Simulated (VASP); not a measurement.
# Structure of BiTeI

BiTeI in the trigonal space group P3m1, a = 4.263 Å and c = 6.583 Å. This is the relaxed structure, by PBEsol with D3(BJ) dispersion in VASP.

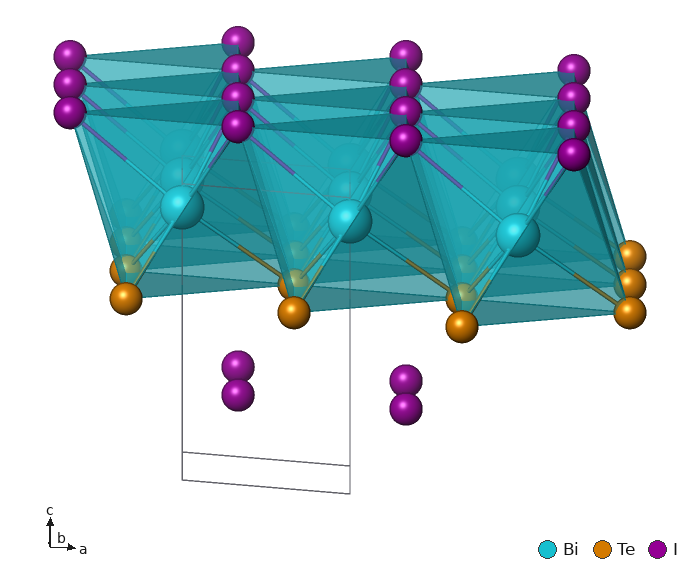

The Bi atoms sit inside the shaded polyhedra. The frame is the conventional cell. Atoms beyond the cell are drawn where they complete the neighbours of those inside.

Around each Bi lie three Te and three I, at the corners of a distorted octahedron, three at 3.00 Å and three at 3.24 Å. Each Te is bound to three Bi. Each I is bound to three Bi. The bonds drawn link the atoms into layers; none run from one layer to the next.

The conventional cell holds 1 formula unit in 103.6 Å³, which makes a density of 7.43 g/cm³.

Measured cost: 40 s on 2 MPI ranks of AMD EPYC 7R43 (Zen 3), shared host (VASP, cell relaxation, PBEsol+D3(BJ), BiTeI, 3 atoms, k-mesh 6×6×4, cutoff 450 eV).
